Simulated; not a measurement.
# The band structure of PtSe₂ by LDA, PBEsol and r²SCAN

A single layer of PtSe₂ with a hexagonal cell, 2.6 Å from its lowest to its highest nuclei; a = 3.701 Å in the plane. The same cell and path were run with LDA, PBEsol and r²SCAN. Each set has its zero at its own valence-band top.

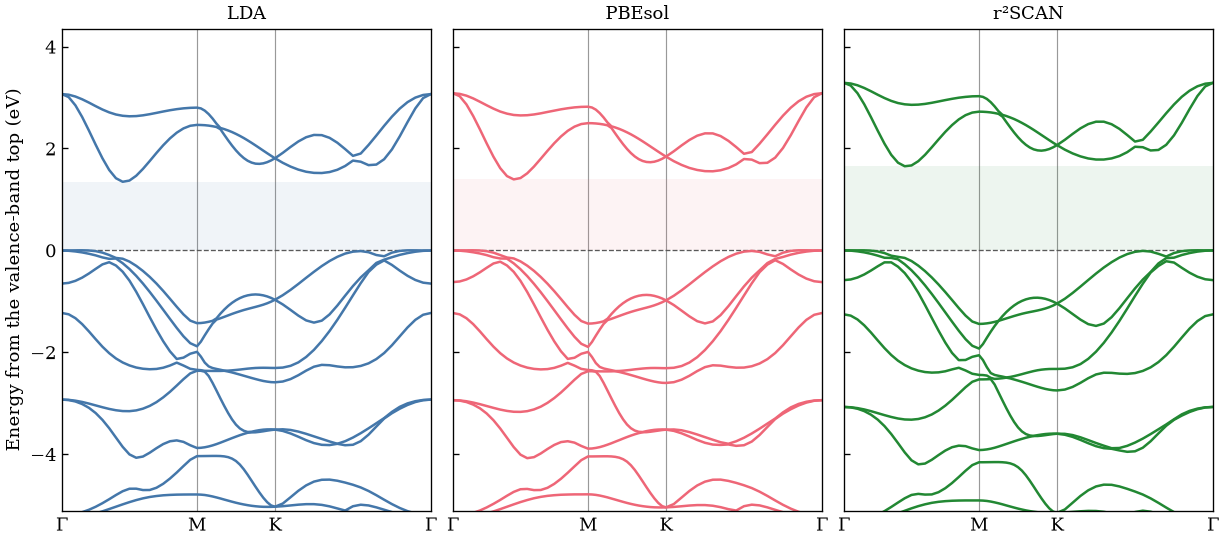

| functional | gap on the path (eV) | smallest vertical gap (eV) | valence top | conduction bottom |
| --- | --- | --- | --- | --- |
| LDA | 1.35 | 1.51 | between Γ and M (about 15 % of the way from Γ) | between Γ and M (about 45 % of the way from Γ) |
| PBEsol | 1.39 | 1.55 | between Γ and M (about 15 % of the way from Γ) | between Γ and M (about 45 % of the way from Γ) |
| r²SCAN | 1.65 | 1.80 | between Γ and K (about 10 % of the way from Γ) | between Γ and M (about 45 % of the way from Γ) |

r²SCAN gives the widest gap on this path, 1.65 eV, and LDA the narrowest, 1.35 eV: 0.30 eV apart. The place of a band edge changes with the functional, as the table shows. Spin–orbit coupling is left out.

Values given without a source come from calculations.

Run times and hardware (SCF, optical response and bands, PtSe2, 3 atoms, k-mesh 8×8×1, dense mesh 18×18×1), all on 4 threads of Intel Xeon at 2.70GHz, shared host:

| level | cutoff | wall time |
| --- | --- | --- |
| PBEsol | 420 eV | 45 s |
| LDA | 420 eV | 52 s |
| r2SCAN | 500 eV | 1.7 min |
